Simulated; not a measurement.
# C₂H₆OSSn: single points with varied inputs

How do the results and run time of C₂H₆OSSn respond when the settings are drawn wide?

Computed with an electronic-structure code, Gaussian basis. Level: the settings change from run to run.

1 further run of the same task is left out (set aside as unsound or not needed).

### 1 The relaxed structure

The structure was relaxed beforehand with PBE0-D4 in a triple-zeta def2 set. Sn takes a core potential in def2 sets; no spin-orbit term is included.

SMILES `C[O][Sn][S]C`, 11 atoms, charge 0, spin multiplicity 1.

Atoms are counted from 1 here; the program's logs count them from 0.

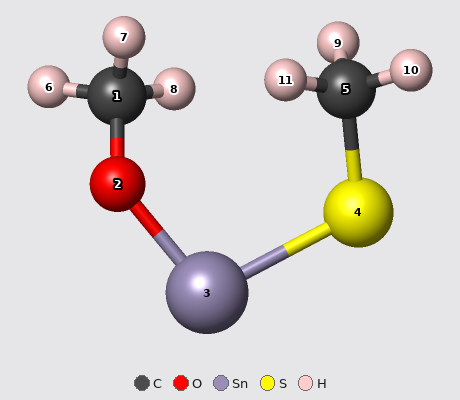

The geometry (carbon dark grey, oxygen red, tin purple, sulfur yellow, hydrogen pink); atoms are numbered from 1 in the order of the file.

### 2 PBE0/STO-3G

Set apart from the defaults: unrestricted orbitals, D3(BJ) with three-body dispersion.

in.yaml

```yaml
crystal:
  periodic: [false, false, false]
  atoms:
    - {symbol: C, position_ang: [-0.262105, -0.045116, 1.633185]}
    - {symbol: O, position_ang: [0.763833, -0.969836, 1.403140]}
    - {symbol: Sn, position_ang: [1.078561, -2.268149, -0.053084]}
    - {symbol: S, position_ang: [0.082568, -1.121922, -1.963785]}
    - {symbol: C, position_ang: [0.019190, 0.652037, -1.579045]}
    - {symbol: H, position_ang: [-0.688194, -0.214101, 2.628778]}
    - {symbol: H, position_ang: [0.124233, 0.981003, 1.606683]}
    - {symbol: H, position_ang: [-1.076771, -0.118544, 0.902249]}
    - {symbol: H, position_ang: [-0.996030, 0.948052, -1.317900]}
    - {symbol: H, position_ang: [0.327902, 1.189325, -2.475631]}
    - {symbol: H, position_ang: [0.692415, 0.910253, -0.763991]}
basis:
  gaussian: {orbitals: STO-3G}
magnetization: {spin_polarized: true, initial_magnetization: 0}
hamiltonian: {xc: {name: PBE0}, dispersion: d3bjatm}
output: {forces: true}
```

Command:

```
dft run in.yaml --threads 2 --pin off --events-out ev --progress --plain --max-ram 20480MiB --backend cpu
```

Output:

```text
Functional definition: PBE0
  name "PBE0"
  cite "Adamo & Barone, J. Chem. Phys. 110, 6158 (1999) doi:10.1063/1.478522"
  cite "Perdew, Burke & Ernzerhof, Phys. Rev. Lett. 77, 3865 (1996) doi:10.1103/PhysRevLett.77.3865"
  parent pbe
  parameter a = 0.25
  parameter kappa = 0.804
  parameter beta = 0.06672455060314922
  exchange = (1 - a)*pbe_x(kappa = kappa, mu = beta*pi^2/3) + a*exact_x
  correlation = pbe_c(beta = beta)
762 factors; integrals over basis functions are off by at most 4.8e-5 eV
mean field evaluation 1: about -177188.4916 eV, gradient 1.4e1 eV
mean field evaluation 2: about -177180.3426 eV, gradient 4.1e1 eV
mean field evaluation 4: about -177189.9621 eV, gradient 1.9e0 eV
mean field evaluation 8: about -177189.9595 eV, gradient 2.0e-2 eV
mean field evaluation 16: about -177189.7920 eV, gradient 1.3e0 eV
mean field -177189.95952560 eV, -6511.6109088975 hartree, gradient 6.1e-5 eV, S^2 0.000000; 1 other end points of the search recorded, 0 dependent functions left out
the calculation of the forces begins
reference -177189.95954414 eV, -6511.6109095789 hartree; 46, 46 occupied and 11, 11 virtual orbitals, 762 factors
Total energy: -177190.22549507 eV, -6511.6206830952 hartree
Atom 0 at    -0.262105    -0.045116     1.633185 Å, force    -0.425849     0.164513    -0.563182 eV/Å
Atom 1 at     0.763833    -0.969836     1.403140 Å, force     1.704311    -2.250099    -1.104743 eV/Å
Atom 2 at     1.078561    -2.268149    -0.053084 Å, force    -0.747105     1.692187     0.410070 eV/Å
Atom 3 at     0.082568    -1.121922    -1.963785 Å, force     0.374783    -0.676909     0.694816 eV/Å
Atom 4 at     0.019190     0.652037    -1.579045 Å, force     0.083673    -0.828890     0.012391 eV/Å
Atom 5 at    -0.688194    -0.214101     2.628778 Å, force    -0.338465     0.025403     0.557707 eV/Å
Atom 6 at     0.124233     0.981003     1.606683 Å, force     0.033868     0.641757     0.042804 eV/Å
Atom 7 at    -1.076771    -0.118544     0.902249 Å, force    -0.594165     0.247025    -0.221756 eV/Å
Atom 8 at    -0.996030     0.948052    -1.317900 Å, force    -0.272687     0.329700     0.112426 eV/Å
Atom 9 at     0.327902     1.189325    -2.475631 Å, force     0.036458     0.343109    -0.167533 eV/Å
Atom 10 at     0.692415     0.910253    -0.763991 Å, force     0.145177     0.312204     0.227000 eV/Å
Dipole moment:    -0.112953     0.206662     0.079897 e Å
```

It took 3.8 s on 2 threads, shared host.

Largest force 3.031 eV/Å, dipole 1.19 D, ⟨S²⟩ 0.000.

### 3 B3LYP/def2-SVPD

Set apart from the defaults: charge +1, multiplicity 2, restricted open-shell orbitals, a point charge of 1.00 e beside it, D3(BJ) dispersion.

Edit in.yaml of step 2 so:

```diff
@@ -15,5 +15,6 @@
 basis:
-  gaussian: {orbitals: STO-3G}
-magnetization: {spin_polarized: true, initial_magnetization: 0}
-hamiltonian: {xc: {name: PBE0}, dispersion: d3bjatm}
+  gaussian: {orbitals: def2-SVPD, point_charges: [{charge: 1.00, position_ang: [5.012, 0.518, 0.915]}]}
+total_charge: 1
+magnetization: {spin_polarized: false, initial_magnetization: 1}
+hamiltonian: {xc: {name: B3LYP}, dispersion: d3bj}
 output: {forces: true}
```

Launched as before.

Output:

```text
Functional definition: B3LYP
  name "B3LYP"
  cite "Stephens, Devlin, Chabalowski & Frisch, J. Phys. Chem. 98, 11623 (1994) doi:10.1021/j100096a001"
  cite "Becke, Phys. Rev. A 38, 3098 (1988) doi:10.1103/PhysRevA.38.3098"
  cite "Lee, Yang & Parr, Phys. Rev. B 37, 785 (1988) doi:10.1103/PhysRevB.37.785"
  cite "Vosko, Wilk & Nusair, Can. J. Phys. 58, 1200 (1980) doi:10.1139/p80-159"
  parameter a0 = 0.2
  parameter ax = 0.72
  parameter ac = 0.81
  exchange = (1 - a0 - ax)*slater_x + ax*b88_x + a0*exact_x
  correlation = (1 - ac)*vwn_rpa_c + ac*lyp_c
1772 factors; integrals over basis functions are off by at most 1.0e-3 eV
mean field evaluation 1: about -20849.5041 eV, gradient 9.6e1 eV
mean field evaluation 2: about -20849.5751 eV, gradient 9.6e1 eV
mean field evaluation 4: about -20858.2223 eV, gradient 6.7e1 eV
mean field evaluation 8: about -20871.9114 eV, gradient 3.8e0 eV
mean field evaluation 16: about -20871.9896 eV, gradient 3.2e-2 eV
mean field evaluation 32: about -20871.9896 eV, gradient 4.8e-5 eV
mean field evaluation 64: about -20871.8466 eV, gradient 1.3e0 eV
mean field evaluation 96: about -20871.7880 eV, gradient 9.9e-1 eV
mean field -20871.98956430 eV, -767.0314689454 hartree, gradient 6.5e-6 eV, S^2 0.750000; 9 other end points of the search recorded, 0 dependent functions left out
the calculation of the forces begins
reference -20871.98984848 eV, -767.0314793889 hartree; 32, 31 occupied and 138, 139 virtual orbitals, 1772 factors
Total energy: -20872.52556245 eV, -767.0511665141 hartree
Atom 0 at    -0.262105    -0.045116     1.633185 Å, force    -0.843341     0.101290     0.329639 eV/Å
Atom 1 at     0.763833    -0.969836     1.403140 Å, force     0.619370     0.096186    -0.123400 eV/Å
Atom 2 at     1.078561    -2.268149    -0.053084 Å, force     0.491677    -1.253364     0.973342 eV/Å
Atom 3 at     0.082568    -1.121922    -1.963785 Å, force    -0.864456     0.749424    -1.193913 eV/Å
Atom 4 at     0.019190     0.652037    -1.579045 Å, force     0.493254    -0.040987    -0.505318 eV/Å
Atom 5 at    -0.688194    -0.214101     2.628778 Å, force     0.001214     0.007659     0.119826 eV/Å
Atom 6 at     0.124233     0.981003     1.606683 Å, force     0.246529     0.175344     0.010660 eV/Å
Atom 7 at    -1.076771    -0.118544     0.902249 Å, force    -0.071223    -0.025101    -0.083308 eV/Å
Atom 8 at    -0.996030     0.948052    -1.317900 Å, force    -0.455718    -0.082534     0.172734 eV/Å
Atom 9 at     0.327902     1.189325    -2.475631 Å, force    -0.000660     0.098629    -0.232121 eV/Å
Atom 10 at     0.692415     0.910253    -0.763991 Å, force     0.060949     0.030164     0.374321 eV/Å
Dipole moment:    -0.570235     0.276902    -0.449854 e Å
```

Wall time 30 s (2 threads, shared host); peak memory 0.76 GiB.

Largest force 1.661 eV/Å.

### 4 SPW92/STO-3G

Options: a grid of angular degree 11.

Edit in.yaml of step 3 so:

```diff
@@ -15,6 +15,4 @@
 basis:
-  gaussian: {orbitals: def2-SVPD, point_charges: [{charge: 1.00, position_ang: [5.012, 0.518, 0.915]}]}
-total_charge: 1
-magnetization: {spin_polarized: false, initial_magnetization: 1}
-hamiltonian: {xc: {name: B3LYP}, dispersion: d3bj}
+  gaussian: {orbitals: STO-3G, final_grid: {core_spheres: 5, valence_spheres: 4, degree: 11}}
+hamiltonian: {xc: {name: SPW92}}
 output: {forces: true}
```

Launched as before.

Output:

```text
Functional definition: SPW92
  name "SPW92"
  cite "Dirac, Proc. Camb. Phil. Soc. 26, 376 (1930) doi:10.1017/S0305004100016108"
  cite "Slater, Phys. Rev. 81, 385 (1951) doi:10.1103/PhysRev.81.385"
  cite "Perdew & Wang, Phys. Rev. B 45, 13244 (1992) doi:10.1103/PhysRevB.45.13244"
  exchange = slater_x
  correlation = pw_c
762 factors; integrals over basis functions are off by at most 4.8e-5 eV
mean field evaluation 1: about -176973.6660 eV, gradient 1.6e1 eV
mean field evaluation 2: about -176946.1755 eV, gradient 9.5e1 eV
mean field evaluation 4: about -176974.6042 eV, gradient 6.3e0 eV
mean field evaluation 8: about -176974.6814 eV, gradient 5.0e-1 eV
mean field evaluation 16: about -176974.6826 eV, gradient 2.0e-5 eV
mean field -176974.68259483 eV, -6503.6996276117 hartree, gradient 2.2e-5 eV, S^2 0.000000; 0 other end points of the search recorded, 0 dependent functions left out
the calculation of the forces begins
reference -176974.68263628 eV, -6503.6996291349 hartree; 46, 46 occupied and 11, 11 virtual orbitals, 762 factors
Total energy: -176974.68263628 eV, -6503.6996291349 hartree
Atom 0 at    -0.262105    -0.045116     1.633185 Å, force    -0.523111     0.086546    -0.749716 eV/Å
Atom 1 at     0.763833    -0.969836     1.403140 Å, force     2.010456    -2.522501    -1.181258 eV/Å
Atom 2 at     1.078561    -2.268149    -0.053084 Å, force    -0.918454     2.212866     0.549667 eV/Å
Atom 3 at     0.082568    -1.121922    -1.963785 Å, force     0.363774    -0.795922     0.604764 eV/Å
Atom 4 at     0.019190     0.652037    -1.579045 Å, force     0.006902    -0.946392     0.095892 eV/Å
Atom 5 at    -0.688194    -0.214101     2.628778 Å, force    -0.375477     0.015637     0.792255 eV/Å
Atom 6 at     0.124233     0.981003     1.606683 Å, force     0.186895     0.706290    -0.029119 eV/Å
Atom 7 at    -1.076771    -0.118544     0.902249 Å, force    -0.745988     0.266060    -0.344011 eV/Å
Atom 8 at    -0.996030     0.948052    -1.317900 Å, force    -0.441431     0.320782     0.077258 eV/Å
Atom 9 at     0.327902     1.189325    -2.475631 Å, force     0.153565     0.416677    -0.287182 eV/Å
Atom 10 at     0.692415     0.910253    -0.763991 Å, force     0.282867     0.239958     0.471452 eV/Å
Dipole moment:    -0.177053     0.333914     0.076037 e Å
```

Wall time 1 s (2 threads, shared host).

Largest force 3.435 eV/Å, dipole 1.85 D.

### 5 B97M-V/def2-TZVP

Options: coordinates scaled by 1.25, a point charge of -1.00 e beside it, the search for lower states set to light.

in.yaml

```yaml
crystal:
  periodic: [false, false, false]
  atoms:
    - {symbol: C, position_ang: [-0.327632, -0.056395, 2.041481]}
    - {symbol: O, position_ang: [0.954791, -1.212295, 1.753926]}
    - {symbol: Sn, position_ang: [1.348201, -2.835187, -0.066355]}
    - {symbol: S, position_ang: [0.103210, -1.402403, -2.454731]}
    - {symbol: C, position_ang: [0.023988, 0.815046, -1.973807]}
    - {symbol: H, position_ang: [-0.860242, -0.267626, 3.285973]}
    - {symbol: H, position_ang: [0.155291, 1.226253, 2.008354]}
    - {symbol: H, position_ang: [-1.345964, -0.148180, 1.127811]}
    - {symbol: H, position_ang: [-1.245038, 1.185065, -1.647374]}
    - {symbol: H, position_ang: [0.409877, 1.486657, -3.094539]}
    - {symbol: H, position_ang: [0.865519, 1.137816, -0.954988]}
basis:
  gaussian: {orbitals: def2-TZVP, point_charges: [{charge: -1.00, position_ang: [6.236, 0.526, 0.002]}]}
hamiltonian: {xc: {name: B97M-V}}
scf: {lower_state_search: light}
```

The command is unchanged.

Output:

```text
Functional definition: B97M-V
  name "B97M-V"
  cite "Mardirossian & Head-Gordon, J. Chem. Phys. 142, 074111 (2015) doi:10.1063/1.4907719"
  cite "Becke, J. Chem. Phys. 107, 8554 (1997) doi:10.1063/1.475007"
  cite "Vydrov & Van Voorhis, J. Chem. Phys. 133, 244103 (2010) doi:10.1063/1.3521275"
  # Of w^i u^j: cxij and so on, Table III.
  parameter cx00 = 1.000
  parameter cx01 = 1.308
  parameter cx02 = 1.901
  parameter cx10 = 0.416
  parameter cx11 = 3.070
  parameter css00 = 1.000
  parameter css02 = -1.855
  parameter css10 = -5.668
  parameter css32 = -20.497
  parameter css42 = -20.364
  parameter cos00 = 1.000
  parameter cos01 = 1.573
  parameter cos03 = -6.298
  parameter cos10 = 2.535
  parameter cos32 = -6.427
  parameter b = 6.0
  parameter c = 0.01
  gx(w, u) = cx00 + cx01*u + cx02*u^2 + (cx10 + cx11*u)*w
  gss(w, u) = css00 + css02*u^2 + css10*w + (css32*w^3 + css42*w^4)*u^2
  gos(w, u) = cos00 + cos01*u + cos03*u^3 + cos10*w + cos32*w^3*u^2
  exchange = spin_sum(e_x_unif_s*gx(b97_w, b97_u_x))
  correlation = spin_sum(e_c_pw_mod_same_spin*gss(b97_w, b97_u_same))
      + integral(e_c_pw_mod_opposite_spin*gos(b97_w_opposite, b97_u_opposite)) + vv10(b, c)
1424 factors; their error is unknown
mean field evaluation 1: about -20862.9630 eV, gradient 7.0e1 eV
mean field evaluation 2: about -20618.2846 eV, gradient 2.0e2 eV
mean field evaluation 4: about -20872.8530 eV, gradient 3.4e1 eV
mean field evaluation 8: about -20876.3215 eV, gradient 4.3e0 eV
mean field evaluation 16: about -20876.3546 eV, gradient 6.2e-2 eV
mean field -20876.35464910 eV, -767.1918828529 hartree, gradient 2.4e-5 eV, S^2 0.000000; 0 other end points of the search recorded, 0 dependent functions left out
reference -20876.35472556 eV, -767.1918856627 hartree; 32, 32 occupied and 184, 184 virtual orbitals, 1424 factors
Total energy: -20876.35472556 eV, -767.1918856627 hartree
```

Wall time 12 s (2 threads, shared host).

[end of part 1 of 2]
